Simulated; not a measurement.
Zr15VO32 (charge −1): geometry relaxation (part 1 of 4)

The run: geometry relaxation of Zr15VO32 (defect cell, 48 atoms in the cell, total charge −1). Method and program: DFT PBE, scalar-relativistic, plane waves, PAW, spin-polarised.

The structure derives from a Materials Project entry. It belongs to a series of runs on one base structure; here: V on a Zr site (a), charge -1, atoms relaxed at the host's cell, started again with a moment of 4 μB.

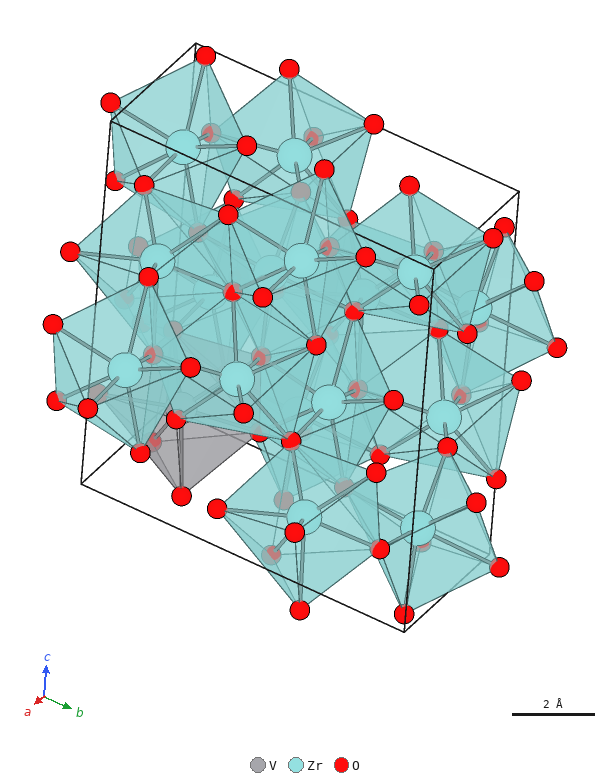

The input geometry (polyhedral view of the cell of the calculation, seen slightly off an axis; polyhedra are completed across the faces of the cell). An atom can appear more than once, as a periodic image.

Summary

| quantity | value |
| --- | --- |
| outcome | converged |
| electrons treated | 386 |
| free energy | −83895.1451 eV |
| Fermi energy | 13.176 eV |
| gap on the k-point mesh | 0.86 eV |
| net moment of the cell | 2.00 μB |
| integrated absolute moment | 2.19 μB |
| final volume | 556.72 Å³ |
| largest force (length of the vector) at the end | 0.022 eV/Å |
| hardware | 4 threads of AMD EPYC (Zen 5), 32 GiB of memory available, shared host |
| wall time | 35 s (CPU time 2.2 min) |
| peak memory | 3.1 GiB |

Remarks

The cell is charged and computed with a neutralising background, so its energy and pressure depend on the cell and aren't those of a real crystal. Semilocal DFT without U tends to delocalise the d electrons of such compounds and to underestimate the gap.

Input
```yaml
crystal:
  lattice:
    - [5.3237934916, -5.0980965199, -5.1279674169]
    - [-5.3237934916, -5.0980965199, 5.1279674169]
    - [-5.3237934916, 5.0980965199, -5.1279674169]
  atoms:
    - { symbol: V, position: [0.244404914, 0.102296927, 0.0891482268], spin: 4.0 }
    - { symbol: Zr, position: [0.7605611564, 0.1173219739, 0.6102355039] }
    - { symbol: Zr, position: [0.7561450699, 0.6168767181, 0.1083260803] }
    - { symbol: Zr, position: [0.2534982971, 0.6188045209, 0.6100315068] }
    - { symbol: Zr, position: [0.4903948809, 0.1029297843, 0.8606485246] }
    - { symbol: Zr, position: [0.9948479005, 0.1031806791, 0.3547739487] }
    - { symbol: Zr, position: [0.9940780625, 0.6024331114, 0.8600395085] }
    - { symbol: Zr, position: [0.4899948054, 0.5999986545, 0.3605000783] }
    - { symbol: Zr, position: [0.7436221897, 0.8835380289, 0.8891137869] }
    - { symbol: Zr, position: [0.241646437, 0.8881842987, 0.3836470049] }
    - { symbol: Zr, position: [0.2431387979, 0.3788840919, 0.8969529083] }
    - { symbol: Zr, position: [0.7345233276, 0.3775395149, 0.3862438898] }
    - { symbol: Zr, position: [0.503726511, 0.8991355936, 0.1393316244] }
    - { symbol: Zr, position: [0.0089002239, 0.8974742654, 0.6396354077] }
    - { symbol: Zr, position: [0.0104236756, 0.3981696951, 0.1423706018] }
    - { symbol: Zr, position: [0.5067397983, 0.3991264179, 0.6393031215] }
    - { symbol: O, position: [0.5065153437, 0.1519355562, 0.1352354771] }
    - { symbol: O, position: [0.0177853183, 0.155366429, 0.6366995042] }
    - { symbol: O, position: [0.0139297678, 0.6525146876, 0.1358953764] }
    - { symbol: O, position: [0.5130620055, 0.6579390472, 0.640505565] }
    - { symbol: O, position: [0.2293135193, 0.8481716602, 0.0210274402] }
    - { symbol: O, position: [0.7329321418, 0.8490196499, 0.5205717183] }
    - { symbol: O, position: [0.7295807122, 0.348657947, 0.0162222417] }
    - { symbol: O, position: [0.229896331, 0.3525855479, 0.5144114454] }
    - { symbol: O, position: [0.6671332911, 0.0373756157, 0.7665860552] }
    - { symbol: O, position: [0.1695194128, 0.0421093668, 0.2616147751] }
    - { symbol: O, position: [0.1692826861, 0.5362937077, 0.7694603191] }
    - { symbol: O, position: [0.6689446999, 0.5385725665, 0.2668925055] }
    - { symbol: O, position: [0.4801938474, 0.8731890152, 0.8870494561] }
    - { symbol: O, position: [0.9828948167, 0.8735081045, 0.3844776477] }
    - { symbol: O, position: [0.9856332786, 0.3703982134, 0.8895466291] }
    - { symbol: O, position: [0.4998657106, 0.3883577707, 0.4028625697] }
    - { symbol: O, position: [0.4835979592, 0.9628320383, 0.38338879] }
    - { symbol: O, position: [0.9840534451, 0.9615144433, 0.8819301004] }
    - { symbol: O, position: [0.9780658117, 0.462583286, 0.379237778] }
    - { symbol: O, position: [0.4796782459, 0.4624199533, 0.881588391] }
    - { symbol: O, position: [0.7301962744, 0.8437661465, 0.1077969495] }
    - { symbol: O, position: [0.2315648951, 0.8475052393, 0.6082520435] }
    - { symbol: O, position: [0.2340138501, 0.3400700742, 0.1174629185] }
    - { symbol: O, position: [0.7344154029, 0.3433474742, 0.6127884384] }
    - { symbol: O, position: [0.9099525648, 0.1482025291, 0.1269666075] }
    - { symbol: O, position: [0.4146773956, 0.1510466627, 0.6292227072] }
    - { symbol: O, position: [0.4154598808, 0.6485291092, 0.1307921562] }
    - { symbol: O, position: [0.9226700518, 0.6500713892, 0.6317843247] }
    - { symbol: O, position: [0.7648236344, 0.1284454513, 0.3589967406] }
    - { symbol: O, position: [0.2646253528, 0.1297284657, 0.8622097404] }
    - { symbol: O, position: [0.2655785887, 0.6296517389, 0.3610473899] }
    - { symbol: O, position: [0.7654897953, 0.6283968372, 0.8591665545] }
  host:
    lattice:
      - [5.3237934916, 0.0, 0.0]
      - [0.0, 5.0980965199, 0.0]
      - [0.0, 0.0, 5.1279674169]
    atoms:
      - { symbol: Zr, position: [0.0306040079, 0.7342354961, 0.7499000127] }
      - { symbol: Zr, position: [0.5306040079, 0.2657645039, 0.7499000127] }
      - { symbol: Zr, position: [0.9693959921, 0.2657645039, 0.2499000127] }
      - { symbol: Zr, position: [0.4693959921, 0.7342354961, 0.2499000127] }
      - { symbol: O, position: [0.2260007992, 0.4653950586, 0.501494449] }
      - { symbol: O, position: [0.3644645898, 0.9349556116, 0.6046065283] }
      - { symbol: O, position: [0.8644645898, 0.0650443884, 0.6046065283] }
      - { symbol: O, position: [0.7260007992, 0.5346049414, 0.501494449] }
      - { symbol: O, position: [0.1355354102, 0.9349556116, 0.1046065283] }
      - { symbol: O, position: [0.7739992008, 0.5346049414, 0.001494449] }
      - { symbol: O, position: [0.6355354102, 0.0650443884, 0.1046065283] }
      - { symbol: O, position: [0.2739992008, 0.4653950586, 0.001494449] }
total_charge: -1
basis:
  ecutwfc: 420
  xc_grid: 2
kpoints:
  mp_grid: { grid: [2, 2, 2], shift: [0.5, 0.5, 0.5] }
hamiltonian:
  xc: pbe
scf:
  occupations: { method: gaussian, width: 0.01 }
output:
  forces: true
  stress: false
  eigenvalues: true
  populations: true
  charged_corrections:
    defect_position: [0.25793225, 0.11758025, 0.10974799]
    epsilon: [[24.1194, 0.0, 0.0], [0.0, 32.312, 0.0], [0.0, 0.0, 30.5093]]
  write_density: true
  write_potential: true
  elf: true
  volumetric_format: npy
magnetization:
  spin_polarized: true
relax:
  adjacent_minimum: "off"
  f_tol: 0.025
  max_steps: 45
```

Launched with:
```bash
dft run input.yaml --threads 4 --pin off --max-ram 10240MiB --backend cpu --events-out ev --progress --plain --runs-dir out
```

The program's output
```
Warning: where an SCF of this run starts from atoms to list the orders of its open shells, V (site 0, from 0) starts with 3.00 μB on its 3d shell, in the place of the 4.00 μB that the deck gives it: its open shells can hold no more by Hund's first rule. To start from spheres of the given moment, type scf.initial_density.shell_occupations: []
Engine: dft, x86_64-unknown-linux-gnu
Pseudopotentials: kind: paw
Pseudopotential: V, paw, valence charge 13, recommended cutoff 420 eV (normal), V.paw
Pseudopotential: Zr, paw, valence charge 12, recommended cutoff 420 eV (normal), Zr.paw
Pseudopotential: O, paw, valence charge 6, recommended cutoff 420 eV (normal), O.paw
Functional definition: PBE
  parameter kappa = 0.804
  parameter beta = 0.06672455060314922
  exchange = pbe_x(kappa = kappa, mu = beta*pi^2/3)
  correlation = pbe_c(beta = beta)
Crystal: 48 atoms, lattice volume = 556.717 Å³
Basis set: ecut = 420 eV, 10829 PW (Γ), exchange–correlation on 128×128×128 points (8 copies of the dense FFT grid, shifted against one another)
Bands: 243, of which v1, the nominal top of the filled ones, is band 193 counted from 1 (192 counted from 0)
Symmetry: 1 space group operations
Space group: P1 (ITA 1), of the structure as read, at distance tolerance 8.2e-5 Å
Magnetic group: BNS 1.1 (UNI 1), of the structure as read, at distance tolerance 8.2e-5 Å
k-points: 4 of 8 (time reversal used)
Non-local potential: V, projectors of the file, l = 0: 3, l = 1: 2, l = 2: 3, l = 3: 1
Non-local potential: Zr, projectors of the file, l = 0: 3, l = 1: 2, l = 2: 2, l = 3: 2
Non-local potential: O, projectors of the file, l = 0: 2, l = 1: 2, l = 2: 1
PAW form: soft (Blöchl's): semilocal exchange-correlation on the pseudo side does not see the compensation charge
PAW one-centre angular grid: V, 590 points (default); XC on 64 Gauss nodes
PAW one-centre angular grid: Zr, 590 points (default); XC on 64 Gauss nodes
PAW one-centre angular grid: O, 110 points (default); XC on 64 Gauss nodes
Initial density: superposition of atomic densities (chi_scale 0.1, normalization cell, long waves kept (reshape's long-wave potential 0.05 eV rms))
Starting moments: Σ|m| = 4 μB on 1 of 48 sites
Initial wavefunctions: pseudopotential atomic-orbital guess
Functional: x = pbe(κ = 0.804, μ = 0.2195149727645171), c = pbe(β = 0.06672455060314922)
SCF iter   1: F=—  HF=-83895.333112 eV  |F-HF|=—  |Δ(HF+E_count)|=         —  Δρ=2.95e-2 (↑2.95e-2 ↓2.84e-2)  dr2=1.43e1  dr2_m=5.03e-1  M=2.000 μB ∫|m|=2.505 μB  β_m=0.30  ethr=3.10e-3  ⟨swp⟩=4.8  Hψ=5943  notcnv=0  defer=115
Mixer restart at iter 1: flushing history
preconditioner: auto → Resta (q_TF=auto, 2.567 Å⁻¹)  ε∞=4.2  [insulator: Δε(μ)=0.386 eV  Ē_g=16.326 eV  σ=0.010 eV  W_gap=1.00  n_scr=156 (ndim 8)  ℏωp=29.4 eV  f_vac=0.000  D(μ)=0.00/eV (n_scr^D=0)  ε∞_Penn≈4.2]
spin=Collinear: Resta preconditioning applied to the charge; magnetization (m = ρ↑ − ρ↓) channel mixes plain (no charge-response kernel on spin).
SCF iter   2: F=—  HF=-83894.672590 eV  |F-HF|=—  |Δ(HF+E_count)|=   6.61e-1  Δρ=2.14e-2 (↑2.14e-2 ↓2.06e-2)  dr2=6.56e0  dr2_m=2.91e-1  M=2.000 μB ∫|m|=2.445 μB  β_m=0.57  ethr=3.10e-3  ⟨swp⟩=2.0  Hψ=2288  notcnv=0  defer=323
SCF iter   3: F=—  HF=-83895.078109 eV  |F-HF|=—  |Δ(HF+E_count)|=   4.06e-1  Δρ=7.14e-3 (↑7.14e-3 ↓6.94e-3)  dr2=1.15e0  dr2_m=2.86e-2  M=2.000 μB ∫|m|=2.288 μB  β_m=0.58  ethr=1.70e-3  ⟨swp⟩=2.5  Hψ=3485  notcnv=0  defer=339
SCF iter   4: F=—  HF=-83895.097320 eV  |F-HF|=—  |Δ(HF+E_count)|=   1.92e-2  Δρ=1.94e-3 (↑1.94e-3 ↓1.81e-3)  dr2=5.60e-2  dr2_m=2.59e-3  M=2.000 μB ∫|m|=2.219 μB  β_m=0.79  ethr=2.98e-4  ⟨swp⟩=2.1  Hψ=3020  notcnv=0  defer=346
SCF iter   5: F=—  HF=-83895.143381 eV  |F-HF|=—  |Δ(HF+E_count)|=         —  Δρ=9.31e-4 (↑9.31e-4 ↓8.63e-4)  dr2=1.58e-2  dr2_m=1.72e-4  M=2.000 μB ∫|m|=2.184 μB  β_m=0.79  ethr=1.45e-5  ⟨swp⟩=2.6  Hψ=2864  notcnv=0  defer=346
Mixer restart at iter 5: flushing history
SCF iter   6: F=—  HF=-83895.146586 eV  |F-HF|=—  |Δ(HF+E_count)|=   3.20e-3  Δρ=8.17e-4 (↑8.17e-4 ↓7.51e-4)  dr2=1.14e-2  dr2_m=6.96e-5  M=2.000 μB ∫|m|=2.182 μB  β_m=0.63  ethr=4.10e-6  ⟨swp⟩=3.2  Hψ=3574  notcnv=0  defer=346
SCF iter   7: F=—  HF=-83895.144350 eV  |F-HF|=—  |Δ(HF+E_count)|=   2.24e-3  Δρ=1.74e-4 (↑1.73e-4 ↓1.74e-4)  dr2=6.57e-4  dr2_m=1.10e-5  M=2.000 μB ∫|m|=2.182 μB  β_m=0.81  ethr=2.96e-6  ⟨swp⟩=2.0  Hψ=3633  notcnv=0  defer=349
SCF iter   8: F=—  HF=-83895.145081 eV  |F-HF|=—  |Δ(HF+E_count)|=   7.30e-4  Δρ=1.09e-4 (↑1.09e-4 ↓8.26e-5)  dr2=1.78e-4  dr2_m=3.86e-6  M=2.000 μB ∫|m|=2.180 μB  β_m=0.72  ethr=1.70e-7  ⟨swp⟩=2.0  Hψ=3474  notcnv=0  defer=349
SCF iter   9: F=—  HF=-83895.145132 eV  |F-HF|=—  |Δ(HF+E_count)|=   5.09e-5  Δρ=2.58e-5 (↑2.58e-5 ↓2.47e-5)  dr2=1.62e-5  dr2_m=1.94e-7  M=2.000 μB ∫|m|=2.180 μB  β_m=0.75  ethr=4.61e-8  ⟨swp⟩=2.0  Hψ=3509  notcnv=0  defer=349
SCF iter  10: F=-83895.145130 eV  HF=-83895.145133 eV  |F-HF|=3.12e-6  |Δ(HF+E_count)|=   1.12e-6  Δρ=1.51e-5 (↑1.51e-5 ↓1.49e-5)  dr2=4.28e-6  dr2_m=2.81e-8  M=2.000 μB ∫|m|=2.180 μB  ethr=4.05e-9  ⟨swp⟩=14.4  Hψ=15331  notcnv=0
SCF 1 converged in 10 iterations: F = -83895.145130 eV  dr2 = 4.28e-6
  greatest PAW one-centre occupation: 1.000 electrons in one spin orbital (limit 2), on the V atom at site 0 (counted from 0), in its partial waves of l = 0
relax step   1: F+E_penalty+E_count = -83895.14512956 eV  Δ(F+E_penalty+E_count) = +0.000e0 eV  max|allowed force component| = 1.814e-2 eV/Å  Δτ_max = 0.0000 Å  (10 SCF iters, dr2 threshold 1.56e-5 eV, accepted)
Initial density: handed on by an earlier stage of this run
Starting moments: Σ|m| = 4 μB on 1 of 48 sites; this step starts from the density that it was given
Initial wavefunctions: those handed on with the density
iter 1 solved again at ethr=1.02e-9 eV; its pass at ethr=3.10e-3 eV (dr2=3.95e-6 eV) is discarded
SCF iter   1: F=—  HF=-83895.145133 eV  |F-HF|=—  |Δ(HF+E_count)|=         —  Δρ=1.47e-5 (↑1.47e-5 ↓1.47e-5)  dr2=3.95e-6  dr2_m=2.47e-8  M=2.000 μB ∫|m|=2.180 μB  β_m=0.65  ethr=1.02e-9  ⟨swp⟩=1.0  Hψ=4544  notcnv=0
preconditioner: auto → Resta (q_TF=auto, 2.567 Å⁻¹)  ε∞=4.3  [insulator: Δε(μ)=0.860 eV  Ē_g=16.187 eV  σ=0.010 eV  W_gap=1.00  n_scr=156 (ndim 8)  ℏωp=29.4 eV  f_vac=0.007  D(μ)=0.00/eV (n_scr^D=0)  ε∞_Penn≈4.3]
spin=Collinear: Resta preconditioning applied to the charge; magnetization (m = ρ↑ − ρ↓) channel mixes plain (no charge-response kernel on spin).
SCF iter   2: F=—  HF=-83895.145133 eV  |F-HF|=—  |Δ(HF+E_count)|=   1.39e-7  Δρ=1.01e-5 (↑1.01e-5 ↓9.30e-6)  dr2=1.83e-6  dr2_m=2.09e-8  M=2.000 μB ∫|m|=2.180 μB  β_m=0.37  ethr=1.02e-9  ⟨swp⟩=2.0  Hψ=3488  notcnv=0
SCF iter   3: F=—  HF=-83895.145132 eV  |F-HF|=—  |Δ(HF+E_count)|=   3.29e-7  Δρ=3.54e-6 (↑3.54e-6 ↓3.01e-6)  dr2=2.15e-7  dr2_m=1.05e-8  M=2.000 μB ∫|m|=2.180 μB  β_m=0.68  ethr=4.73e-10  ⟨swp⟩=2.0  Hψ=2748  notcnv=0
SCF iter   4: F=-83895.145132 eV  HF=-83895.145132 eV  |F-HF|=4.86e-8  |Δ(HF+E_count)|=   1.94e-7  Δρ=1.43e-6 (↑1.43e-6 ↓1.34e-6)  dr2=7.09e-8  dr2_m=1.54e-10  M=2.000 μB ∫|m|=2.180 μB  ethr=2.59e-11  ⟨swp⟩=6.1  Hψ=11386  notcnv=0
SCF 2 converged in 4 iterations: F = -83895.145132 eV  dr2 = 7.09e-8
relax step   2: F+E_penalty+E_count = -83895.14513232 eV  Δ(F+E_penalty+E_count) = -2.761e-6 eV  max|allowed force component| = 1.836e-2 eV/Å  Δτ_max = 0.0000 Å  (4 SCF iters, accepted)
```

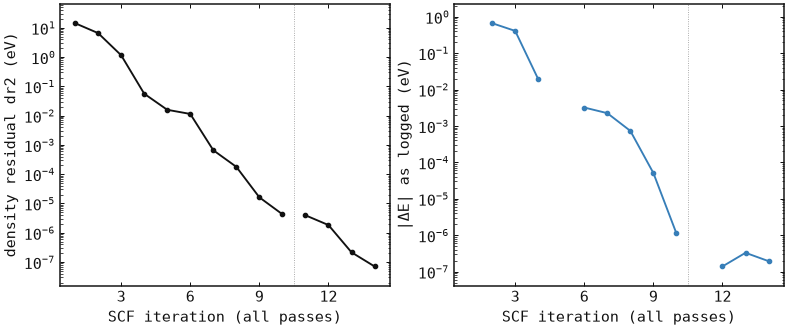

Convergence of the self-consistent field: density residual dr2 and size of the energy change against the SCF iteration. The dotted lines part the SCF passes of the relaxation: geometry steps, rejected trials and re-solves on a re-selected basis. The passes take 10 and 4 iterations.

```
SCF converged after 4 iterations
Magnetization: 2.0000 μB (194.0000 up, 192.0000 down)
Absolute magnetization: 2.1863 μB (∫|ρ↑−ρ↓|, with the PAW one-centre terms)
Spin contamination: 0.0109 ħ² per cell (⟨S²⟩ above its minimum at these occupations)
Per-site moments (μB) at R_I (Å): [(1.495540652619817, 0.8253323263892027), (0.0003456779287685914, 0.8433469479236398), (0.00041538351035233403, 0.8366210536327292), (0.0003491698439706637, 0.8408186208829166), (0.0016133273309560197, 0.8401246937978517), (0.0043696097925169, 0.8408537930305998), (0.004356670827575515, 0.8342535148001934), (0.0011879211473245265, 0.8522739989819689), (0.004328635521354754, 0.845862084003382), (0.004243704709715512, 0.839209108558711), (0.002287942691956747, 0.8479940149665679), (0.0010809825026233482, 0.8560715515877637), (0.0029615429816466795, 0.8539571471632467), (0.003087683103654636, 0.8439999036725837), (0.0023023897735178337, 0.8414301540071866), (0.0005127113286307037, 0.8426932376452694), (-0.0051543289945095916, 0.8629946858690054), (0.0005160651682000838, 0.8767281189862463), (0.000905140768156501, 0.8798735162263818), (-0.00012686573294951227, 0.8743552998946534), (0.0006787397773043782, 0.8342535148001934), (-0.00019549957329555815, 0.8522739989819689), (2.3702864024917386e-5, 0.8401246937978517), (0.0003824364963171853, 0.8408537930305998), (0.000528905715398071, 0.8433469479236398), (-0.0026602749810159393, 0.8358192533127705), (-0.0002048827960601269, 0.8408186208829166), (-5.798889455253262e-5, 0.8366210536327292), (0.00027958600835774295, 0.8742232227667587), (-0.0007832170904159504, 0.8774845973686795), (0.0003415707273172876, 0.878773386971833), (-0.003052148090420281, 0.8543518413985859), (0.0005954157930733151, 0.839209108558711), (-0.0095063380819528, 0.8253323263892027), (-3.707222864816407e-5, 0.8560715515877637), (0.0003364889994462076, 0.8479940149665679), (8.265636766871203e-5, 0.8796346360923967), (0.0004685217462475898, 0.8809551702207657), (0.0011636325522383665, 0.8718768122615839), (8.238838214455891e-5, 0.8740242497065908), (0.000677842362504678, 0.8414301540071866), (0.00020107052637359187, 0.8426932376452694), (0.00030847420868321577, 0.8539571471632467), (0.0002778475183421803, 0.8439999036725837), (-0.0002597455604459441, 0.8816545118511171), (-0.0007856227900836084, 0.8781851469456657), (-0.00014587431000354114, 0.8739185944381926), (-0.0002812279212417322, 0.8780655816059562)]
Free energy (F): -83895.145132 eV
Harris-Foulkes:  -83895.145132 eV  (|F-HF|=4.86e-8)
Internal energy: -83895.145132 eV  (E = F + TS)
E sigma→0 (E₀):  -83895.145132 eV
Fermi energy:    13.175547 eV
--- Per-component energies (eV) ---
  E_band       = -1500.339272
  E_kinetic    = 10989.204626
  E_local      = -20004.776821  (includes V_loc(G=0)·N_el)
  E_nonlocal   = 2626.316350
  E_hartree    = 6751.451215
  E_xc         = -4956.641944
  E_vxc        = -6094.195416  (∫ρ·V_xc dr)
  E_paw        = -50463.280957  (= ΣΔE_a)
  E_vpaw       = -2519.876471  (= ΣTr[D̂ρ^β])
  E_aug_tail   = 0.079624  (compensation charges beyond the density's cutoff)
  E_ewald      = -28837.497225
  E_smearing   = -0.000000  (= −TS)
  E_closure    = 0.000000  (closes the sum)
  E_deformation_potential = -20.256286  (in the stress; not in F)
  Σ components = -83895.145132   (vs F -83895.145132, Δ=0.00e0)
```
